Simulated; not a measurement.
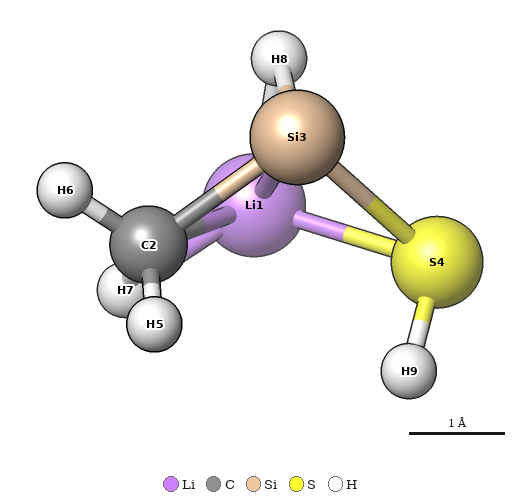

**Figure 1.** The structure as given in the input (ball-and-stick view, seen at a tilt; atoms are numbered from 1 in the order of the input). Sticks mark near contacts.

**Single-point calculation, with input and output: CH5LiSSi**

CH5LiSSi, computed with RHF-CCSD(T), frozen core/def2-TZVPP.

The geometry comes from this level: PBE0-D4/def2-TZVP.

Input
```yaml
crystal:
  periodic: [false, false, false]
  atoms:
    - {symbol: Li, position_ang: [1.255751, -0.565803, -0.701096]}
    - {symbol: C, position_ang: [-0.709206, 0.518713, -0.600818]}
    - {symbol: Si, position_ang: [0.342333, 0.847450, 1.040483]}
    - {symbol: S, position_ang: [0.874147, -1.403753, 1.384001]}
    - {symbol: H, position_ang: [-1.695587, 0.178385, -0.274073]}
    - {symbol: H, position_ang: [-0.855366, 1.486179, -1.092560]}
    - {symbol: H, position_ang: [-0.445543, -0.192918, -1.413720]}
    - {symbol: H, position_ang: [1.702160, 0.941491, 0.251589]}
    - {symbol: H, position_ang: [-0.390079, -1.852064, 1.333307]}
basis:
  gaussian: {orbitals: def2-TZVPP}
correlation: {method: ccsd_t}
```

Machine: 2 threads of Intel Xeon, 11 GiB of memory available, shared host.

Launched with:
```bash
dft run in.yaml --threads 2 --pin off --events-out ev --progress --plain --max-ram 4352MiB
```

The program's output
```
Functional definition: HF
  name "HF"
  cite "Fock, Z. Phys. 61, 126 (1930) doi:10.1007/BF01340294"
  parent pbe
  exchange = exact_x
  correlation = 0
1193 factors; integrals over basis functions are off by at most 1.2e-3 eV
mean field evaluation 1: about -19990.7951 eV, gradient 2.9e1 eV
mean field evaluation 2: about -19991.0267 eV, gradient 2.9e1 eV
mean field evaluation 4: about -19993.5349 eV, gradient 2.9e0 eV
mean field evaluation 8: about -19993.5893 eV, gradient 2.6e-1 eV
mean field evaluation 16: about -19993.5899 eV, gradient 2.5e-6 eV
mean field -19993.58985203 eV, -734.7508749201 hartree, gradient 2.5e-6 eV, S^2 0.000000; 0 other end points of the search recorded, 0 dependent functions left out
11 core orbitals not correlated: weight in the atoms' cores, before any rotation towards them, 1.000 or more for the frozen orbitals, at most 0.000 for the correlated occupied ones
reference -19993.58985203 eV, -734.7508749201 hartree; 11, 11 occupied and 182, 182 virtual orbitals, 1193 factors
second order -14.51249626 eV of doubles, -0.00000000 eV of singles
cycle   1  -15.47055066 eV  change   -9.6e-1 eV  update   8.7e-2
cycle   2  -15.89460458 eV  change   -4.2e-1 eV  update   2.7e-2
cycle   3  -15.94796771 eV  change   -5.3e-2 eV  update   1.1e-2
cycle   4  -15.94187207 eV  change    6.1e-3 eV  update   3.2e-3
cycle   5  -15.94057512 eV  change    1.3e-3 eV  update   1.3e-3
cycle   6  -15.94052571 eV  change    4.9e-5 eV  update   4.6e-4
cycle   7  -15.94047899 eV  change    4.7e-5 eV  update   1.8e-4
cycle   8  -15.94048847 eV  change   -9.5e-6 eV  update   6.7e-5
cycle   9  -15.94049301 eV  change   -4.5e-6 eV  update   2.3e-5
```

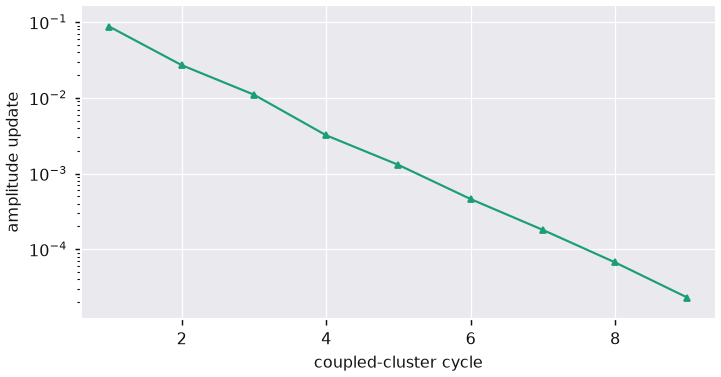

**Figure 2.** Convergence of the coupled-cluster equations: amplitude update against the coupled-cluster cycle. The residual falls at every step.

```
perturbative correction -0.66160403 eV, -0.0243134996 hartree
Total energy: -20010.19194907 eV, -735.3609907329 hartree
```

Results in brief

- outcome: converged
- total energy: −20010.1919 eV
- mean-field energy: −19993.5899 eV
- CCSD correlation: −15.9405 eV
- (T) correction: −0.6616 eV
- T1 diagnostic: 0.012
- SCF solution under orbital rotations: stable
- wall time: 28 s (CPU time 54 s)
- peak memory: 2.7 GiB
